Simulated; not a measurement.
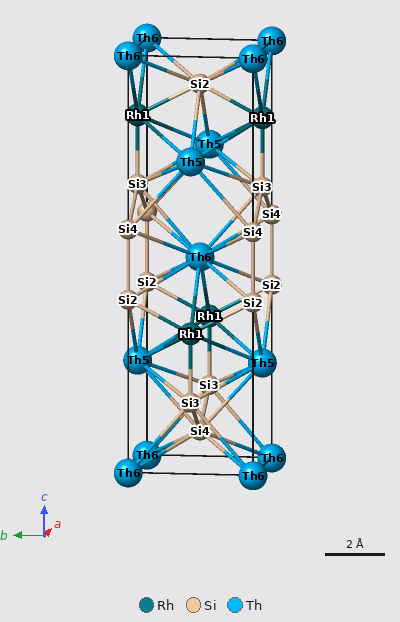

The input geometry (ball-and-stick view of the cell 2 times as large as that of the calculation, set on its symmetry axes, seen at an oblique angle; atoms are numbered from 1 in the order of the input).

**Run report: Th$_{2}$RhSi$_{3}$, geometry relaxation (part 1 of 2)**

System: Th$_{2}$RhSi$_{3}$ (6 atoms in the cell).
Method: DFT PBE, scalar-relativistic, plane waves, PAW, no spin polarisation.

The structure derives from a Materials Project entry. It belongs to a series of runs on one base structure; here: volume 21.353 Å³/atom. Figures and captions count atoms from 1; the log counts them from 0 in places.

### Input
```yaml
crystal:
  lattice:
    - [-2.0838828497, 2.1450682912, 7.1652012617]
    - [2.0838828497, -2.1450682912, 7.1652012617]
    - [2.0838828497, 2.1450682912, -7.1652012617]
  atoms:
    - { symbol: Rh, position: [0.1640980908, 0.6640980908, 0.5] }
    - { symbol: Si, position: [0.5857636945, 0.5857636945, 0.0] }
    - { symbol: Si, position: [0.3293486372, 0.8293486372, 0.5] }
    - { symbol: Si, position: [0.4173556997, 0.4173556997, 0.0] }
    - { symbol: Th, position: [0.7522045559, 0.2522045559, 0.5] }
    - { symbol: Th, position: [0.0012283319, 0.0012283319, 0.0] }
basis:
  ecutwfc: 420
  ecutrho_ratio: 4
kpoints:
  mp_grid: { grid: [6, 6, 6] }
hamiltonian:
  xc: pbe
scf:
  occupations: { method: gaussian, width: 0.05 }
output:
  forces: true
  stress: true
  eigenvalues: true
relax:
  f_tol: 0.04
  max_steps: 40
  cell: { stress_tol: 0.4, fix: [volume] }
```

Launch command:
```bash
dft run input.yaml --threads 8 --pin off --max-ram 12288MiB --backend cpu --events-out ev --progress --plain --runs-dir out
```

### The program's output
```
basis.fft_grid_basis auto: the FFT boxes are laid along the combinations [[1, 0, 1], [0, 1, 1], [0, 0, 1]] of the cell's own vectors, 4.290, 4.168 and 7.764 Å long. The dense box has 30×30×54 points. Along the cell's own vectors, as sized, it would have 54×54×54, 3.24 times as many. Of the 4 symmetry operations that the crystal satisfies within crystal.symmetry.tolerance (time reversal apart; of a slab, those that keep its plane) the dense box along the cell's own vectors carries 4, and the one as laid loses 3 of those. basis.fft_grid_basis: typed keeps the cell's own vectors: state it where this run's energies or levels are differenced outside the engine with another run's, or held beside a run that keeps those vectors.
Engine: dft, aarch64-unknown-linux-gnu
Pseudopotentials: kind: paw
Pseudopotential: Rh, paw, valence charge 17, recommended cutoff 420 eV (normal), Rh.paw
Pseudopotential: Si, paw, valence charge 4, recommended cutoff 420 eV (normal), Si.paw
Pseudopotential: Th, paw, valence charge 12, recommended cutoff 420 eV (normal), Th.paw
Functional definition: PBE
  parameter kappa = 0.804
  parameter beta = 0.06672455060314922
  exchange = pbe_x(kappa = kappa, mu = beta*pi^2/3)
  correlation = pbe_c(beta = beta)
Crystal: 6 atoms, lattice volume = 128.116 Å³
Basis set: ecut = 420 eV, 2463 PW (Γ), FFT grids on a1+a3, a2+a3, a3, exchange–correlation on 60×60×108 points (8 copies of the dense FFT grid, shifted against one another)
Bands: 33, of which v1, the nominal top of the filled ones, is band 27 counted from 1 (26 counted from 0)
Symmetry: 4 space group operations
Space group: Imm2 (ITA 44), of the structure as read, at distance tolerance 5.0e-5 Å
k-points: 46 of 216 (time reversal used)
Non-local potential: Rh, projectors of the file, l = 0: 3, l = 1: 2, l = 2: 2, l = 3: 1
Non-local potential: Si, projectors of the file, l = 0: 2, l = 1: 2, l = 2: 2
Non-local potential: Th, projectors of the file, l = 0: 3, l = 1: 2, l = 2: 2, l = 3: 3
PAW form: soft (Blöchl's): semilocal exchange-correlation on the pseudo side does not see the compensation charge
PAW one-centre angular grid: Rh, 590 points (default); XC on 64 Gauss nodes
PAW one-centre angular grid: Si, 110 points (default); XC on 64 Gauss nodes
PAW one-centre angular grid: Th, 590 points (default); XC on 64 Gauss nodes
Initial density: superposition of atomic densities (neutral atoms: chi_scale 0, normalization atom), corrected by the library's trained network
Initial wavefunctions: pseudopotential atomic-orbital guess
Functional: x = pbe(κ = 0.804, μ = 0.2195149727645171), c = pbe(β = 0.06672455060314922)
SCF iter   1: F=—  HF=-34783.116672 eV  |F-HF|=—  |Δ(HF+E_count)|=         —  Δρ=4.46e-3  dr2=2.90e-2  ethr=1.77e-3  ⟨swp⟩=6.7  Hψ=6814  notcnv=0
preconditioner: auto → Kerker (q_TF=auto, 2.355 Å⁻¹)  [metal: Δε(μ)=0.035 eV  Ē_g=9.022 eV  σ=0.050 eV  W_gap=0.36  n_scr=32 (ndim 8)  ℏωp=21.0 eV  f_vac=0.000  D(μ)=2.68/eV (n_scr^D=12)]
SCF iter   2: F=—  HF=-34783.116695 eV  |F-HF|=—  |Δ(HF+E_count)|=   2.28e-5  Δρ=2.47e-3  dr2=7.74e-3  ethr=5.48e-5  ⟨swp⟩=2.0  Hψ=2073  notcnv=0  defer=15
SCF iter   3: F=—  HF=-34783.116334 eV  |F-HF|=—  |Δ(HF+E_count)|=   3.61e-4  Δρ=8.30e-4  dr2=1.46e-3  ethr=1.46e-5  ⟨swp⟩=2.0  Hψ=2000  notcnv=0  defer=15
SCF iter   4: F=—  HF=-34783.116203 eV  |F-HF|=—  |Δ(HF+E_count)|=   1.30e-4  Δρ=2.13e-4  dr2=1.10e-4  ethr=2.76e-6  ⟨swp⟩=2.3  Hψ=2035  notcnv=0  defer=15
SCF iter   5: F=—  HF=-34783.116193 eV  |F-HF|=—  |Δ(HF+E_count)|=   1.05e-5  Δρ=5.18e-5  dr2=3.63e-6  ethr=2.07e-7  ⟨swp⟩=2.1  Hψ=1965  notcnv=0  defer=15
SCF iter   6: F=—  HF=-34783.116188 eV  |F-HF|=—  |Δ(HF+E_count)|=   5.06e-6  Δρ=1.73e-5  dr2=7.01e-7  ethr=6.84e-9  ⟨swp⟩=2.2  Hψ=2297  notcnv=0  defer=26
SCF iter   7: F=-34783.116188 eV  HF=-34783.116188 eV  |F-HF|=2.46e-8  |Δ(HF+E_count)|=   3.09e-8  Δρ=2.67e-6  dr2=3.13e-8  ethr=1.89e-10  ⟨swp⟩=10.7  Hψ=7462  notcnv=0
SCF 1 converged in 7 iterations: F = -34783.116188 eV  dr2 = 3.13e-8
  greatest PAW one-centre occupation: 1.000 electrons in one spin orbital (limit 2), on the Rh atom at site 0 (counted from 0), in its partial waves of l = 0
relax step   1: F+E_penalty+E_count = -34783.11618787 eV  Δ(F+E_penalty+E_count) = +0.000e0 eV  max|allowed force component| = 1.733e-1 eV/Å  Δτ_max = 0.0000 Å  P = -4.004 GPa  Ω = 128.116 Å³  fix = [volume]  reactions: volume -4.004 GPa  (7 SCF iters, dr2 threshold 1.00e-7 eV, accepted)
Basis set: ecut = 420 eV, 2473 PW (Γ), FFT grids on a1+a3, a2+a3, a3, exchange–correlation on 60×60×108 points (8 copies of the dense FFT grid, shifted against one another)
Initial density: handed on by an earlier stage of this run
Initial wavefunctions: those handed on with the density
iter 1 solved again at ethr=1.32e-4 eV; its pass at ethr=3.10e-3 eV (dr2=7.01e-2 eV) is discarded
SCF iter   1: F=—  HF=-34783.125372 eV  |F-HF|=—  |Δ(HF+E_count)|=         —  Δρ=2.95e-3  dr2=7.19e-2  ethr=1.32e-4  ⟨swp⟩=1.2  Hψ=9881  notcnv=0
preconditioner: auto → Kerker (q_TF=auto, 2.355 Å⁻¹)  [metal: Δε(μ)=0.034 eV  Ē_g=9.002 eV  σ=0.050 eV  W_gap=0.37  n_scr=32 (ndim 8)  ℏωp=21.0 eV  f_vac=0.000  D(μ)=2.17/eV (n_scr^D=12)]
SCF iter   2: F=—  HF=-34783.119398 eV  |F-HF|=—  |Δ(HF+E_count)|=   5.97e-3  Δρ=1.64e-3  dr2=2.71e-2  ethr=1.32e-4  ⟨swp⟩=1.0  Hψ=1518  notcnv=0
SCF iter   3: F=—  HF=-34783.115607 eV  |F-HF|=—  |Δ(HF+E_count)|=   3.79e-3  Δρ=3.31e-4  dr2=3.45e-4  ethr=5.11e-5  ⟨swp⟩=2.5  Hψ=2074  notcnv=0
SCF iter   4: F=—  HF=-34783.115569 eV  |F-HF|=—  |Δ(HF+E_count)|=   3.81e-5  Δρ=1.42e-4  dr2=3.51e-5  ethr=6.51e-7  ⟨swp⟩=2.4  Hψ=2034  notcnv=0
SCF iter   5: F=—  HF=-34783.115565 eV  |F-HF|=—  |Δ(HF+E_count)|=   4.81e-6  Δρ=3.83e-5  dr2=2.96e-6  ethr=6.61e-8  ⟨swp⟩=2.0  Hψ=2011  notcnv=0
SCF iter   6: F=-34783.115564 eV  HF=-34783.115564 eV  |F-HF|=8.26e-8  |Δ(HF+E_count)|=   3.00e-7  Δρ=8.57e-6  dr2=1.43e-7  ethr=1.13e-9  ⟨swp⟩=10.3  Hψ=8003  notcnv=0
SCF 2 converged in 6 iterations: F = -34783.115564 eV  dr2 = 1.43e-7
relax step   2: F+E_penalty+E_count = -34783.11556415 eV  Δ(F+E_penalty+E_count) = +6.237e-4 eV  max|allowed force component| = 2.000e-1 eV/Å  Δτ_max = 0.0404 Å  P = -4.265 GPa  Ω = 128.116 Å³  energy of the carried Pulay correction = +8.372e-18 eV  fix = [volume]  (6 SCF iters, dr2 threshold 6.00e-7 eV, rejected (line search))
Basis set: ecut = 420 eV, 2481 PW (Γ), FFT grids on a1+a3, a2+a3, a3, exchange–correlation on 60×60×108 points (8 copies of the dense FFT grid, shifted against one another)
iter 1 solved again at ethr=5.08e-5 eV; its pass at ethr=3.10e-3 eV (dr2=2.69e-2 eV) is discarded
SCF iter   1: F=—  HF=-34783.124035 eV  |F-HF|=—  |Δ(HF+E_count)|=         —  Δρ=1.82e-3  dr2=2.77e-2  ethr=5.08e-5  ⟨swp⟩=1.2  Hψ=8490  notcnv=0
preconditioner: auto → Kerker (q_TF=auto, 2.355 Å⁻¹)  [metal: Δε(μ)=0.039 eV  Ē_g=9.023 eV  σ=0.050 eV  W_gap=0.41  n_scr=32 (ndim 8)  ℏωp=21.0 eV  f_vac=0.000  D(μ)=2.91/eV (n_scr^D=20)]
SCF iter   2: F=—  HF=-34783.121796 eV  |F-HF|=—  |Δ(HF+E_count)|=   2.24e-3  Δρ=1.03e-3  dr2=1.12e-2  ethr=5.08e-5  ⟨swp⟩=1.0  Hψ=1518  notcnv=0
SCF iter   3: F=—  HF=-34783.120240 eV  |F-HF|=—  |Δ(HF+E_count)|=   1.56e-3  Δρ=2.30e-4  dr2=7.45e-5  ethr=2.11e-5  ⟨swp⟩=2.5  Hψ=2112  notcnv=0
SCF iter   4: F=—  HF=-34783.120245 eV  |F-HF|=—  |Δ(HF+E_count)|=   4.40e-6  Δρ=8.53e-5  dr2=1.42e-5  ethr=1.41e-7  ⟨swp⟩=2.2  Hψ=2225  notcnv=0
SCF iter   5: F=—  HF=-34783.120240 eV  |F-HF|=—  |Δ(HF+E_count)|=   4.29e-6  Δρ=3.05e-5  dr2=2.43e-6  ethr=2.68e-8  ⟨swp⟩=2.0  Hψ=2053  notcnv=0
SCF iter   6: F=—  HF=-34783.120242 eV  |F-HF|=—  |Δ(HF+E_count)|=   2.02e-6  Δρ=1.32e-5  dr2=3.31e-7  ethr=4.58e-9  ⟨swp⟩=2.0  Hψ=2171  notcnv=0
SCF iter   7: F=—  HF=-34783.120242 eV  |F-HF|=—  |Δ(HF+E_count)|=   2.48e-8  Δρ=3.27e-6  dr2=1.54e-8  ethr=6.25e-10  ⟨swp⟩=2.5  Hψ=2384  notcnv=0
SCF iter   8: F=-34783.120242 eV  HF=-34783.120242 eV  |F-HF|=1.89e-10  |Δ(HF+E_count)|=   1.21e-9  Δρ=7.97e-7  dr2=4.94e-10  ethr=7.25e-12  ⟨swp⟩=8.3  Hψ=7069  notcnv=0
SCF 3 converged in 8 iterations: F = -34783.120242 eV  dr2 = 4.94e-10
relax step   3: F+E_penalty+E_count = -34783.12024226 eV  Δ(F+E_penalty+E_count) = -4.054e-3 eV  max|allowed force component| = 5.617e-2 eV/Å  Δτ_max = 0.0161 Å  P = -4.186 GPa  Ω = 128.116 Å³  energy of the carried Pulay correction = +8.372e-18 eV  fix = [volume]  reactions: volume -4.186 GPa  (8 SCF iters, accepted)
iter 1 solved again at ethr=1.71e-6 eV; its pass at ethr=3.10e-3 eV (dr2=9.08e-4 eV) is discarded
SCF iter   1: F=—  HF=-34783.120664 eV  |F-HF|=—  |Δ(HF+E_count)|=         —  Δρ=4.79e-4  dr2=1.00e-3  ethr=1.71e-6  ⟨swp⟩=2.0  Hψ=8567  notcnv=0
preconditioner: auto → Kerker (q_TF=auto, 2.355 Å⁻¹)  [metal: Δε(μ)=0.049 eV  Ē_g=9.021 eV  σ=0.050 eV  W_gap=0.48  n_scr=32 (ndim 8)  ℏωp=21.0 eV  f_vac=0.000  D(μ)=2.32/eV (n_scr^D=12)]
SCF iter   2: F=—  HF=-34783.120556 eV  |F-HF|=—  |Δ(HF+E_count)|=   1.08e-4  Δρ=2.64e-4  dr2=3.53e-4  ethr=1.71e-6  ⟨swp⟩=1.0  Hψ=1519  notcnv=0
SCF iter   3: F=—  HF=-34783.120501 eV  |F-HF|=—  |Δ(HF+E_count)|=   5.54e-5  Δρ=6.51e-5  dr2=8.47e-6  ethr=6.66e-7  ⟨swp⟩=2.0  Hψ=1984  notcnv=0
SCF iter   4: F=—  HF=-34783.120509 eV  |F-HF|=—  |Δ(HF+E_count)|=   8.63e-6  Δρ=2.54e-5  dr2=1.20e-6  ethr=1.60e-8  ⟨swp⟩=2.0  Hψ=2089  notcnv=0
SCF iter   5: F=—  HF=-34783.120509 eV  |F-HF|=—  |Δ(HF+E_count)|=   1.20e-7  Δρ=1.13e-5  dr2=2.05e-7  ethr=2.27e-9  ⟨swp⟩=2.0  Hψ=2012  notcnv=0
SCF iter   6: F=-34783.120509 eV  HF=-34783.120509 eV  |F-HF|=1.83e-8  |Δ(HF+E_count)|=   1.80e-8  Δρ=5.06e-6  dr2=2.92e-8  ethr=3.72e-10  ⟨swp⟩=7.5  Hψ=6644  notcnv=0
SCF 4 converged in 6 iterations: F = -34783.120509 eV  dr2 = 2.92e-8
relax step   4: F+E_penalty+E_count = -34783.12050898 eV  Δ(F+E_penalty+E_count) = -2.667e-4 eV  max|allowed force component| = 1.513e-2 eV/Å  Δτ_max = 0.0074 Å  P = -4.216 GPa  Ω = 128.116 Å³  fix = [volume]  reactions: volume -4.216 GPa  (6 SCF iters, dr2 threshold 1.97e-7 eV, accepted)
Initial wavefunctions: pseudopotential atomic-orbital guess (no wavefunctions were taken with the density)
iter 1 solved again at ethr=2.45e-6 eV; its pass at ethr=3.10e-3 eV (dr2=1.30e-3 eV) is discarded
SCF iter   1: F=—  HF=-34783.120496 eV  |F-HF|=—  |Δ(HF+E_count)|=         —  Δρ=2.88e-5  dr2=5.55e-8  ethr=2.45e-6  ⟨swp⟩=3.1  Hψ=10623  notcnv=0
eigensolver tolerance schedule: the retry pair's looser diagonalisation over-reported the residual by 23428.20 of it (diagonalisation noise at an unbounded share of the residual, at the tolerance the schedule requests for it); recorded, not acted on — ethr = c·dr2/N_el stays at c = 1.0e-1
preconditioner: auto → Kerker (q_TF=auto, 2.355 Å⁻¹)  [metal: Δε(μ)=0.048 eV  Ē_g=9.020 eV  σ=0.050 eV  W_gap=0.47  n_scr=32 (ndim 8)  ℏωp=21.0 eV  f_vac=0.000  D(μ)=2.26/eV (n_scr^D=12)]
SCF iter   2: F=—  HF=-34783.120506 eV  |F-HF|=—  |Δ(HF+E_count)|=   9.68e-6  Δρ=1.45e-5  dr2=1.31e-8  ethr=1.05e-10  ⟨swp⟩=3.3  Hψ=3822  notcnv=0
iter 3 did not close the SCF: its close was put off for the readings that it lacked (scf_convergence_deferred on its scf_iter line)
SCF iter   3: F=-34783.120507 eV  HF=-34783.120507 eV  |F-HF|=1.08e-8  |Δ(HF+E_count)|=   9.82e-7  Δρ=1.60e-6  dr2=5.35e-10  ethr=2.47e-11  ⟨swp⟩=2.1  Hψ=2081  notcnv=0
iter 4 did not close the SCF: its close was put off for the readings that it lacked (scf_convergence_deferred on its scf_iter line)
SCF iter   4: F=-34783.120507 eV  HF=-34783.120507 eV  |F-HF|=1.38e-10  |Δ(HF+E_count)|=   1.07e-8  Δρ=3.25e-7  dr2=1.32e-10  ethr=1.01e-12  ⟨swp⟩=2.5  Hψ=2481  notcnv=0
iter 5 did not close the SCF: its close was put off for the readings that it lacked (scf_convergence_deferred on its scf_iter line)
SCF iter   5: F=-34783.120507 eV  HF=-34783.120507 eV  |F-HF|=1.46e-11  |Δ(HF+E_count)|=  1.53e-10  Δρ=9.94e-8  dr2=1.83e-11  ethr=1.00e-12  ⟨swp⟩=1.0  Hψ=1518  notcnv=0
SCF iter   6: F=-34783.120507 eV  HF=-34783.120507 eV  |F-HF|=0.00e0  |Δ(HF+E_count)|=  1.46e-11  Δρ=3.60e-8  dr2=2.27e-12  ethr=1.00e-12  ⟨swp⟩=3.8  Hψ=4120  notcnv=0
SCF 5 converged in 6 iterations: F = -34783.120507 eV  dr2 = 2.27e-12
relax step   5: F+E_penalty+E_count = -34783.12050658 eV  Δ(F+E_penalty+E_count) = +2.395e-6 eV  max|allowed force component| = 1.514e-2 eV/Å  Δτ_max = 0.0000 Å  P = -4.216 GPa  Ω = 128.116 Å³  fix = [volume]  reactions: volume -4.216 GPa  stress off target by 4.55e-2 GPa on what of the cell is left free  SCF on the basis re-selected at this cell (its energy is not comparable with the rows above)  (6 SCF iters)
```

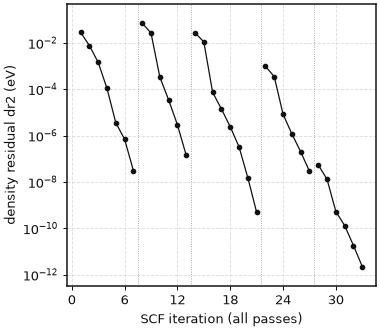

Convergence of the self-consistent field: density residual dr2 against the SCF iteration. The dotted lines part the SCF passes of the relaxation: geometry steps, rejected trials and re-solves on a re-selected basis. The 5 passes take 6 to 8 iterations each, 33 in all.

The PBE fixed-volume relaxation behind this (6 atoms in its input) took 17 s of wall time on 8 threads of Arm Neoverse V1, with a peak memory of 0.65 GiB. The host was shared, and the program was a development build.
